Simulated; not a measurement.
# FH7N2SSi2: one molecule under many settings

How do the results and run time of FH7N2SSi2 respond when the settings are drawn wide?

Computed with an electronic-structure code, Gaussian basis. Level: the settings change from run to run.

### Step 1. The molecule

The structure was relaxed beforehand with PBE0-D4 in a triple-zeta def2 set.

SMILES `N[SiH2]S[SiH](N)F`, 13 atoms, charge 0, spin multiplicity 1.

Atoms are counted from 1 here; the program's logs count them from 0.

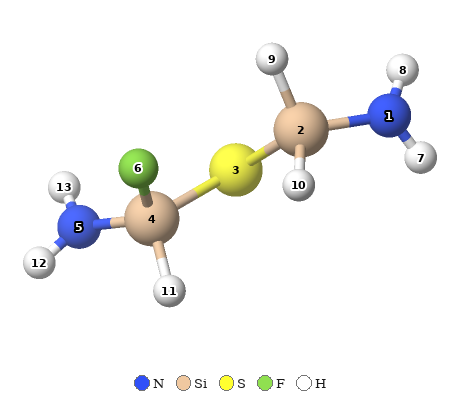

The structure; nitrogen blue, silicon light orange, sulfur yellow, fluorine green, hydrogen white; atoms are numbered from 1 in the order of the file.

### Step 2. SPW92/x2c-TZVPPall

File in.yaml:

```yaml
crystal:
  periodic: [false, false, false]
  atoms:
    - {symbol: N, position_ang: [-2.577516, -1.739418, 0.525756]}
    - {symbol: Si, position_ang: [-1.554701, -0.548891, -0.149047]}
    - {symbol: S, position_ang: [0.205963, -0.216248, 1.065000]}
    - {symbol: Si, position_ang: [1.465033, 0.611960, -0.416546]}
    - {symbol: N, position_ang: [2.680970, 1.472706, 0.380583]}
    - {symbol: F, position_ang: [0.537707, 1.503388, -1.379042]}
    - {symbol: H, position_ang: [-2.263052, -2.692510, 0.613309]}
    - {symbol: H, position_ang: [-3.198943, -1.492465, 1.279028]}
    - {symbol: H, position_ang: [-2.337732, 0.704023, -0.229299]}
    - {symbol: H, position_ang: [-1.089689, -0.998893, -1.482540]}
    - {symbol: H, position_ang: [2.097160, -0.376021, -1.314490]}
    - {symbol: H, position_ang: [3.560298, 1.685258, -0.059371]}
    - {symbol: H, position_ang: [2.494800, 2.052312, 1.181361]}
basis:
  gaussian: {orbitals: x2c-TZVPPall}
hamiltonian: {xc: {name: SPW92}}
output: {forces: true}
```

Command:

```sh
dft run in.yaml --threads 2 --pin off --events-out ev --progress --plain --max-ram 20480MiB --backend cuda --devices 0, --max-vram 18GiB
```

The program printed, cut to the lines that bear on the results:

```text
Functional definition: SPW92
  name "SPW92"
  cite "Dirac, Proc. Camb. Phil. Soc. 26, 376 (1930) doi:10.1017/S0305004100016108"
  cite "Slater, Phys. Rev. 81, 385 (1951) doi:10.1103/PhysRev.81.385"
  cite "Perdew & Wang, Phys. Rev. B 45, 13244 (1992) doi:10.1103/PhysRevB.45.13244"
[...]
1775 factors; their error is unknown
[...]
mean field -32333.31856412 eV, -1188.2275409208 hartree, gradient 5.2e-5 eV, S^2 0.000000; 0 other end points of the search recorded, 0 dependent functions left out
[...]
reference -32333.31860800 eV, -1188.2275425334 hartree; 37, 37 occupied and 280, 280 virtual orbitals, 1775 factors
Total energy: -32333.31860800 eV, -1188.2275425334 hartree
Relativity: scalar
Atom 0 at    -2.577516    -1.739418     0.525756 Å, force     0.231233     0.418110    -0.396784 eV/Å
Atom 1 at    -1.554701    -0.548891    -0.149047 Å, force     0.089895    -0.111552     0.201375 eV/Å
Atom 2 at     0.205963    -0.216248     1.065000 Å, force     0.033014     0.048565    -0.062180 eV/Å
Atom 3 at     1.465033     0.611960    -0.416546 Å, force    -0.077346     0.080798     0.214521 eV/Å
Atom 4 at     2.680970     1.472706     0.380583 Å, force    -0.433805    -0.423445    -0.232624 eV/Å
Atom 5 at     0.537707     1.503388    -1.379042 Å, force    -0.045215    -0.019691     0.006148 eV/Å
Atom 6 at    -2.263052    -2.692510     0.613309 Å, force     0.150144    -0.446304     0.014278 eV/Å
Atom 7 at    -3.198943    -1.492465     1.279028 Å, force    -0.295725     0.131439     0.333787 eV/Å
Atom 8 at    -2.337732     0.704023    -0.229299 Å, force    -0.102061     0.129846    -0.001689 eV/Å
Atom 9 at    -1.089689    -0.998893    -1.482540 Å, force     0.066321    -0.049265    -0.151683 eV/Å
Atom 10 at     2.097160    -0.376021    -1.314490 Å, force     0.075042    -0.094376    -0.102619 eV/Å
Atom 11 at     3.560298     1.685258    -0.059371 Å, force     0.422638     0.073146    -0.219904 eV/Å
Atom 12 at     2.494800     2.052312     1.181361 Å, force    -0.114136     0.262730     0.397374 eV/Å
Dipole moment:     0.123698    -0.077528     0.267335 e Å
```

Wall time 2.9 s (1 × H100 (card shared with other runs) with 2 threads of AMD EPYC 7R13, shared host); peak host memory 0.85 GiB.

Largest force 0.649 eV/Å, dipole 1.46 D.

### Step 3. B3LYP/aug-cc-pVTZ

Set apart from the defaults: charge +1, multiplicity 2, restricted open-shell orbitals, D3(BJ) dispersion.

in.yaml, as its differences from that of step 2:

```diff
@@ -17,4 +17,6 @@
 basis:
-  gaussian: {orbitals: x2c-TZVPPall}
-hamiltonian: {xc: {name: SPW92}}
+  gaussian: {orbitals: aug-cc-pVTZ}
+total_charge: 1
+magnetization: {spin_polarized: false, initial_magnetization: 1}
+hamiltonian: {xc: {name: B3LYP}, dispersion: d3bj}
 output: {forces: true}
```

Launched as before.

The program printed, cut to the lines that bear on the results:

```text
Functional definition: B3LYP
  name "B3LYP"
  cite "Stephens, Devlin, Chabalowski & Frisch, J. Phys. Chem. 98, 11623 (1994) doi:10.1021/j100096a001"
  cite "Becke, Phys. Rev. A 38, 3098 (1988) doi:10.1103/PhysRevA.38.3098"
  cite "Lee, Yang & Parr, Phys. Rev. B 37, 785 (1988) doi:10.1103/PhysRevB.37.785"
  cite "Vosko, Wilk & Nusair, Can. J. Phys. 58, 1200 (1980) doi:10.1139/p80-159"
[...]
2102 factors; their error is unknown
[...]
mean field -32402.77901999 eV, -1190.7801655921 hartree, gradient 9.2e-6 eV, S^2 0.750000; 10 other end points of the search recorded, 0 dependent functions left out
[...]
reference -32402.77937675 eV, -1190.7801787029 hartree; 37, 36 occupied and 412, 413 virtual orbitals, 2102 factors
Total energy: -32403.42019279 eV, -1190.8037282581 hartree
Atom 0 at    -2.577516    -1.739418     0.525756 Å, force     0.496745    -0.209425     0.334989 eV/Å
[...]
Atom 3 at     1.465033     0.611960    -0.416546 Å, force     1.544716     0.501578    -1.891166 eV/Å
Atom 4 at     2.680970     1.472706     0.380583 Å, force    -0.291254    -0.141115     0.497603 eV/Å
Atom 5 at     0.537707     1.503388    -1.379042 Å, force    -0.310715    -0.085668     0.285384 eV/Å
Atom 6 at    -2.263052    -2.692510     0.613309 Å, force    -0.061679    -0.269017    -0.015478 eV/Å
Atom 7 at    -3.198943    -1.492465     1.279028 Å, force    -0.353222    -0.033388     0.050183 eV/Å
Atom 8 at    -2.337732     0.704023    -0.229299 Å, force     0.310417     0.070020     0.162850 eV/Å
Atom 9 at    -1.089689    -0.998893    -1.482540 Å, force     0.200021    -0.032067     0.129215 eV/Å
Atom 10 at     2.097160    -0.376021    -1.314490 Å, force    -0.265730    -0.150196     0.248578 eV/Å
Atom 11 at     3.560298     1.685258    -0.059371 Å, force     0.114727     0.085662    -0.133086 eV/Å
Atom 12 at     2.494800     2.052312     1.181361 Å, force     0.142591     0.150496     0.139170 eV/Å
Dipole moment:    -0.144431    -0.393658     0.522107 e Å
```

Run time: 17 s. Hardware: 1 × H100 (card shared with other runs) with 2 threads of AMD EPYC 7R13, shared host; peak host memory 1.1 GiB.

Largest force 2.493 eV/Å.

### Step 4. wPBEh/cc-pVTZ

This run has multiplicity 3, high accuracy.

in.yaml, as its differences from that of step 3:

```diff
@@ -17,6 +17,5 @@
 basis:
-  gaussian: {orbitals: aug-cc-pVTZ}
-total_charge: 1
-magnetization: {spin_polarized: false, initial_magnetization: 1}
-hamiltonian: {xc: {name: B3LYP}, dispersion: d3bj}
-output: {forces: true}
+  gaussian: {orbitals: cc-pVTZ}
+magnetization: {spin_polarized: true, initial_magnetization: 2}
+hamiltonian: {xc: {name: wPBEh}}
+accuracy: high
```

Launched as before.

The program printed, cut to the lines that bear on the results:

```text
Functional definition: wPBEh
  name "wPBEh"
  cite "Heyd, Scuseria & Ernzerhof, J. Chem. Phys. 118, 8207 (2003) doi:10.1063/1.1564060"
  cite "Krukau, Vydrov, Izmaylov & Scuseria, J. Chem. Phys. 125, 224106 (2006) doi:10.1063/1.2404663"
  cite "Heyd & Scuseria, J. Chem. Phys. 120, 7274 (2004) doi:10.1063/1.1668634"
  cite "Ernzerhof & Perdew, J. Chem. Phys. 109, 3313 (1998) doi:10.1063/1.476928"
  cite "Perdew, Burke & Ernzerhof, Phys. Rev. Lett. 77, 3865 (1996) doi:10.1103/PhysRevLett.77.3865"
  parent pbe
[...]
5182 factors; integrals over basis functions are off by at most 2.1e-8 eV
133 factors; integrals over basis functions are off by at most 1.8e-9 eV
[...]
mean field -32389.39969236 eV, -1190.2884843705 hartree, gradient 9.9e-8 eV, S^2 2.009090; 8 other end points of the search recorded, 0 dependent functions left out
reference -32389.39969746 eV, -1190.2884845582 hartree; 38, 36 occupied and 252, 254 virtual orbitals, 5182 factors
Total energy: -32389.39969746 eV, -1190.2884845582 hartree
```

Wall time 13 s (1 × H100 (card shared with other runs) with 2 threads of AMD EPYC 7R13, shared host); peak host memory 1.4 GiB.

⟨S²⟩ 2.009.

### Step 5. r2SCAN/def2-mTZVPP

This run has unrestricted orbitals, D3(BJ) dispersion.

in.yaml, as its differences from that of step 4:

```diff
@@ -17,5 +17,5 @@
 basis:
-  gaussian: {orbitals: cc-pVTZ}
-magnetization: {spin_polarized: true, initial_magnetization: 2}
-hamiltonian: {xc: {name: wPBEh}}
-accuracy: high
+  gaussian: {orbitals: def2-mTZVPP}
+magnetization: {spin_polarized: true, initial_magnetization: 0}
+hamiltonian: {xc: {name: r2SCAN}, dispersion: d3bj}
+output: {forces: true}
```

Command:

```sh
dft run in.yaml --threads 2 --pin off --events-out ev --progress --plain --max-ram 20480MiB --backend cpu
```

The program printed, cut to the lines that bear on the results:

```text
Warning: the engine holds no damping parameters fitted to this dispersion correction and functional, so the run takes those fitted to r2scan beside the three-body term, which d3bj leaves out (hamiltonian.dispersion, under Limitations)
Functional definition: r2SCAN
  name "r2SCAN"
  cite "Furness, Kaplan, Ning, Perdew & Sun, J. Phys. Chem. Lett. 11, 8208 (2020) doi:10.1021/acs.jpclett.0c02405"
  cite "Furness, Kaplan, Ning, Perdew & Sun, J. Phys. Chem. Lett. 11, 9248 (2020) doi:10.1021/acs.jpclett.0c03077"
  parent r2scan
[...]
1602 factors; their error is unknown
[...]
mean field -32404.75850105 eV, -1190.8529101794 hartree, gradient 8.7e-5 eV, S^2 0.000000; 0 other end points of the search recorded, 0 dependent functions left out
[...]
reference -32404.75851464 eV, -1190.8529106789 hartree; 37, 37 occupied and 151, 151 virtual orbitals, 1602 factors
Total energy: -32404.85975308 eV, -1190.8566311227 hartree
[...]
Atom 2 at     0.205963    -0.216248     1.065000 Å, force     0.060843    -0.045758     0.264275 eV/Å
Atom 3 at     1.465033     0.611960    -0.416546 Å, force     0.162573    -0.250170    -0.082683 eV/Å
Atom 4 at     2.680970     1.472706     0.380583 Å, force     0.066544    -0.009566     0.056784 eV/Å
Atom 5 at     0.537707     1.503388    -1.379042 Å, force    -0.200512     0.175003    -0.186336 eV/Å
Atom 6 at    -2.263052    -2.692510     0.613309 Å, force     0.027223    -0.092861     0.054080 eV/Å
Atom 7 at    -3.198943    -1.492465     1.279028 Å, force    -0.043005    -0.008582     0.098771 eV/Å
Atom 8 at    -2.337732     0.704023    -0.229299 Å, force     0.006794    -0.025240    -0.004284 eV/Å
Atom 9 at    -1.089689    -0.998893    -1.482540 Å, force    -0.013600     0.006818     0.018896 eV/Å
Atom 10 at     2.097160    -0.376021    -1.314490 Å, force    -0.006120     0.028556     0.023138 eV/Å
Atom 11 at     3.560298     1.685258    -0.059371 Å, force     0.093429     0.048657    -0.022088 eV/Å
Atom 12 at     2.494800     2.052312     1.181361 Å, force     0.009385     0.079489     0.072233 eV/Å
Dipole moment:     0.118952    -0.076453     0.236758 e Å
```

It took 10 s on 2 threads of AMD EPYC 7R13, shared host; peak memory 0.41 GiB.

Largest force 0.325 eV/Å, dipole 1.32 D, ⟨S²⟩ 0.000.

### Step 6. SVWN5/6-31++G**

Options: multiplicity 3.

in.yaml, as its differences from that of step 5:

```diff
@@ -17,5 +17,4 @@
 basis:
-  gaussian: {orbitals: def2-mTZVPP}
-magnetization: {spin_polarized: true, initial_magnetization: 0}
-hamiltonian: {xc: {name: r2SCAN}, dispersion: d3bj}
-output: {forces: true}
+  gaussian: {orbitals: "6-31++G**"}
+magnetization: {spin_polarized: true, initial_magnetization: 2}
+hamiltonian: {xc: {name: SVWN5}}
```

Launched as before.

The program printed, cut to the lines that bear on the results:

```text
Functional definition: SVWN5
  name "SVWN5"
  cite "Dirac, Proc. Camb. Phil. Soc. 26, 376 (1930) doi:10.1017/S0305004100016108"
  cite "Slater, Phys. Rev. 81, 385 (1951) doi:10.1103/PhysRev.81.385"
  cite "Vosko, Wilk & Nusair, Can. J. Phys. 58, 1200 (1980) doi:10.1139/p80-159"
[...]
1701 factors; their error is unknown
[...]
mean field -32257.84868253 eV, -1185.4540739279 hartree, gradient 2.3e-6 eV, S^2 2.001657; 10 other end points of the search recorded, 0 dependent functions left out
reference -32257.84876495 eV, -1185.4540769568 hartree; 38, 36 occupied and 130, 132 virtual orbitals, 1701 factors
Total energy: -32257.84876495 eV, -1185.4540769568 hartree
```

It took 18 s on 2 threads of AMD EPYC 7R13, shared host; peak memory 0.58 GiB.

⟨S²⟩ 2.002.

(Continued in part 2 of 2.)
